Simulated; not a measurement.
Run report: Pd, single-point calculation

System: Pd (1 atom in the cell).
Method: DFT PBE, scalar-relativistic, plane waves, PAW, no spin polarisation.

The structure derives from an entry of the Crystallography Open Database. It belongs to a series of runs on one base structure; here: band edges of the strained film's bulk. Figures and captions count atoms from 1; the log counts them from 0 in places.

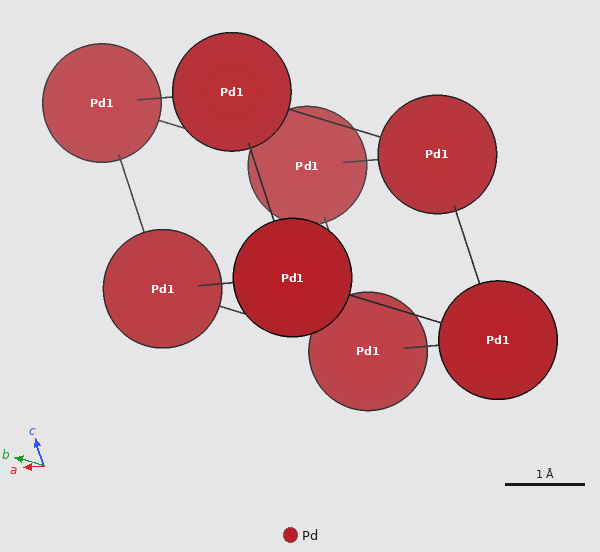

**Figure 1.** The structure as given in the input (spheres-only view of the reduced cell, seen at an oblique angle; atoms are numbered from 1 in the order of the input). An atom can appear more than once, as a periodic image.

**The input**
```yaml
crystal:
  lattice:
    - [2.8571511306, -1.463e-07, 0.0012034203]
    - [-1.428575692, 2.474365681, 0.0]
    - [1.4295062529, 0.8253258199, 2.2210817711]
  atoms:
    - { symbol: Pd, position: [0.0, 0.0, 0.0] }
basis:
  ecutwfc: 420
kpoints:
  mp_grid: { grid: [12, 12, 15] }
hamiltonian:
  xc: pbe
scf:
  occupations: { method: gaussian, width: 0.1 }
output:
  forces: true
  stress: true
  eigenvalues: true
```

Launch command:
```bash
dft run input.yaml --threads 1 --pin off --max-ram 2560MiB --backend cpu --events-out ev --progress --plain --runs-dir out
```

**Log**
```
Engine: dft, x86_64-unknown-linux-gnu
Pseudopotentials: kind: paw
Pseudopotential: Pd, paw, valence charge 18, recommended cutoff 420 eV (normal), Pd.paw
Functional definition: PBE
  parameter kappa = 0.804
  parameter beta = 0.06672455060314922
  exchange = pbe_x(kappa = kappa, mu = beta*pi^2/3)
  correlation = pbe_c(beta = beta)
Crystal: 1 atoms, lattice volume = 15.697 Å³
Basis set: ecut = 420 eV, 319 PW (Γ), exchange–correlation on 40×40×40 points (8 copies of the dense FFT grid, shifted against one another)
Bands: 13, of which v1, the nominal top of the filled ones, is band 9 counted from 1 (8 counted from 0)
Symmetry: 4 space group operations
Space group: C2/m (ITA 12), of the structure as read, at distance tolerance 2.5e-5 Å
k-points: 589 of 2160
Non-local potential: Pd, projectors of the file, l = 0: 2, l = 1: 2, l = 2: 2, l = 3: 1
PAW form: soft (Blöchl's): semilocal exchange-correlation on the pseudo side does not see the compensation charge
PAW one-centre angular grid: Pd, 590 points (default); XC on 64 Gauss nodes
Initial density: superposition of atomic densities (neutral atoms: chi_scale 0, normalization atom), corrected by the library's trained network
Initial wavefunctions: pseudopotential atomic-orbital guess
Functional: x = pbe(κ = 0.804, μ = 0.2195149727645171), c = pbe(β = 0.06672455060314922)
SCF iter   1: F=—  HF=-6972.844669 eV  |F-HF|=—  |Δ(HF+E_count)|=         —  Δρ=5.60e-3  dr2=1.27e-3  ethr=1.77e-3  ⟨swp⟩=5.0  Hψ=44537  notcnv=0
preconditioner: auto → none  [metal: Δε(μ)=0.001 eV  Ē_g=13.636 eV  σ=0.100 eV  W_gap=0.01  n_scr=6 (ndim 8)  ℏωp=29.6 eV  f_vac=0.000  D(μ)=2.32/eV (n_scr^D=32)  sad-step TF]
SCF iter   2: F=—  HF=-6972.844475 eV  |F-HF|=—  |Δ(HF+E_count)|=   1.94e-4  Δρ=2.75e-3  dr2=2.39e-4  ethr=7.08e-6  ⟨swp⟩=1.1  Hψ=12474  notcnv=0
SCF iter   3: F=—  HF=-6972.844566 eV  |F-HF|=—  |Δ(HF+E_count)|=   9.08e-5  Δρ=7.43e-4  dr2=7.48e-5  ethr=1.33e-6  ⟨swp⟩=2.0  Hψ=12179  notcnv=0
SCF iter   4: F=—  HF=-6972.844549 eV  |F-HF|=—  |Δ(HF+E_count)|=   1.68e-5  Δρ=1.64e-4  dr2=1.31e-6  ethr=4.15e-7  ⟨swp⟩=2.1  Hψ=10341  notcnv=0
iter 5 did not close the SCF: its close was put off for the readings that it lacked (scf_convergence_deferred on its scf_iter line)
SCF iter   5: F=-6972.844550 eV  HF=-6972.844550 eV  |F-HF|=9.20e-9  |Δ(HF+E_count)|=   1.16e-6  Δρ=3.46e-5  dr2=6.72e-8  ethr=7.30e-9  ⟨swp⟩=2.5  Hψ=12764  notcnv=0
SCF iter   6: F=-6972.844550 eV  HF=-6972.844550 eV  |F-HF|=3.33e-10  |Δ(HF+E_count)|=   1.58e-8  Δρ=5.16e-6  dr2=1.80e-9  ethr=3.74e-10  ⟨swp⟩=2.0  Hψ=26608  notcnv=0
SCF 1 converged in 6 iterations: F = -6972.844550 eV  dr2 = 1.80e-9
  greatest PAW one-centre occupation: 0.999 electrons in one spin orbital (limit 2), on the Pd atom at site 0 (counted from 0), in its partial waves of l = 0
SCF converged after 6 iterations
Free energy (F): -6972.844550 eV
Harris-Foulkes:  -6972.844550 eV  (|F-HF|=3.33e-10)
Internal energy: -6972.832813 eV  (E = F + TS)
E sigma→0 (E₀):  -6972.838682 eV
Entropy (-TS):   -0.011738 eV (-11.738 meV/atom)
Fermi energy:    18.195431 eV
--- Per-component energies (eV) ---
  E_band       = -161.573744
  E_kinetic    = 512.641856
  E_local      = -1837.301589  (includes V_loc(G=0)·N_el)
  E_nonlocal   = 217.245506
  E_hartree    = 743.101626
  E_xc         = -168.238497
  E_vxc        = -211.025056  (∫ρ·V_xc dr)
  E_paw        = -3750.187922  (= ΣΔE_a)
  E_vpaw       = -329.339669  (= ΣTr[D̂ρ^β])
  E_aug_tail   = 0.000183  (compensation charges beyond the density's cutoff)
  E_ewald      = -2690.093975
  E_smearing   = -0.011738  (= −TS)
  E_closure    = 0.000000  (closes the sum)
  Σ components = -6972.844550   (vs F -6972.844550, Δ=0.00e0)
--- Forces (eV/Å), atoms counted from 1 ---
  atom   1  Pd     0.00000000     0.00000000     0.00000000
  max |Σ_I F_I| component: 2.31e-33 eV/Å
--- Stress (GPa, compression-positive) ---
       -5.339868      -0.034444       0.008330
       -0.034444      -5.300096       0.004809
        0.008329       0.004809      -0.011467
  P = ⅓ Tr σ = -3.5505 GPa (-35.505 kbar)
--- Band table (eV; the first three rows and the last of 589) ---
  k-point 0: bands = ["-65.7388", "-31.3136", "-31.2638", "-31.2621", "11.5265", "15.4601", "15.4643", "15.9127", "17.1191", "17.1235", "35.1395", "39.0629", "39.0711"]
  k-point 1: bands = ["-65.7366", "-31.3300", "-31.2665", "-31.2648", "11.6930", "15.5339", "15.5377", "15.8427", "17.0744", "17.0786", "35.3346", "39.2191", "39.2272"]
  k-point 2: bands = ["-65.7304", "-31.3762", "-31.2744", "-31.2726", "12.1671", "15.6775", "15.7271", "15.7301", "16.9734", "16.9775", "35.7868", "37.3766", "39.6319"]
  k-point 588: bands = ["-65.7002", "-31.5892", "-31.3548", "-31.2994", "13.3835", "15.3585", "15.8591", "18.0092", "18.0418", "19.4540", "24.8520", "34.7380", "38.2646"]
```

**Summary**

```tsv
quantity	value
outcome	converged
space group (tolerance 0.01 Å)	R-3m (166)
electrons treated	18
free energy	−6972.8446 eV
Fermi energy	18.195 eV
gap on the k-point mesh	none (metallic)
pressure	−3.55 GPa
largest force (length of the vector)	under 0.001 eV/Å
hardware	1 thread of Intel Xeon (Granite Rapids), 32 GiB of memory available, shared host
wall time	3.4 s
peak memory	0.41 GiB
```
